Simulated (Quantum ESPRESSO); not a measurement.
# Ta₂N: near-edge structure at the N K edge

Ta₂N (space group P3̄m1, No. 164), with a = 3.113 Å and c = 4.870 Å. The absorbing N atom has six Ta at 2.18 Å as nearest neighbours. Quantum ESPRESSO's XSpectra gave the spectrum, with LDA and dipole transitions into the empty bands. One of the 24 atoms of the repeated cell carries a core hole, and the excited electron sits in the lowest empty state. The lines are broadened by a Lorentzian of 0.4 eV half width that widens to 1.75 eV at 25 eV.

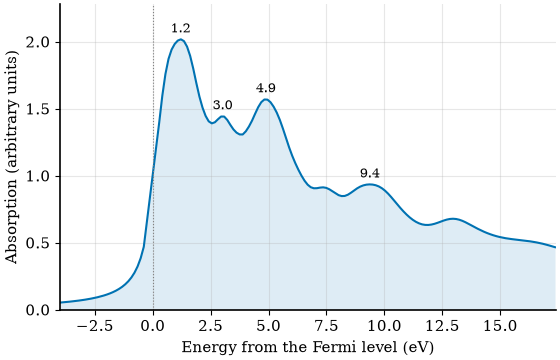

Since the electron starts in a 1s level, only empty states of p character at the N atom show. The strongest maximum lies 1.2 eV above the Fermi level, with others at 3.0 eV, 4.9 eV, 9.4 eV and 13.0 eV (72 %, 78 %, 46 % and 34 % of its height). Half of the greatest height is reached at 0.0 eV. With holes 7.3 Å apart the shape may not be converged with the size of the cell. Part of the fall towards the end of the range may be lost weight, since the method's partial waves grow incomplete there. The structure is taken as given: this run doesn't tell whether it is the form that the compound takes at room conditions.

Values given without a source come from calculations.

Wall times of the underlying runs (LDA, Ta2N, cutoff 46 Ry), all on 4 MPI ranks of Arm Neoverse V1, shared host:

| program | run | atoms | k-mesh | core hole | wall time |
| --- | --- | --- | --- | --- | --- |
| Quantum ESPRESSO's pw.x | SCF | 3 | 10×10×6 | – | 8.2 s |
| Quantum ESPRESSO's pw.x | SCF | 24 | 4×4×4 | XCH | 10 min |
| Quantum ESPRESSO's xspectra.x | absorption spectrum | 24 | 5×5×5 | XCH | 22 min |

Each time is that of one step. Some steps read the files of earlier runs, which need not all be listed here.

[This study's Quantum ESPRESSO runs used version 7.5.]
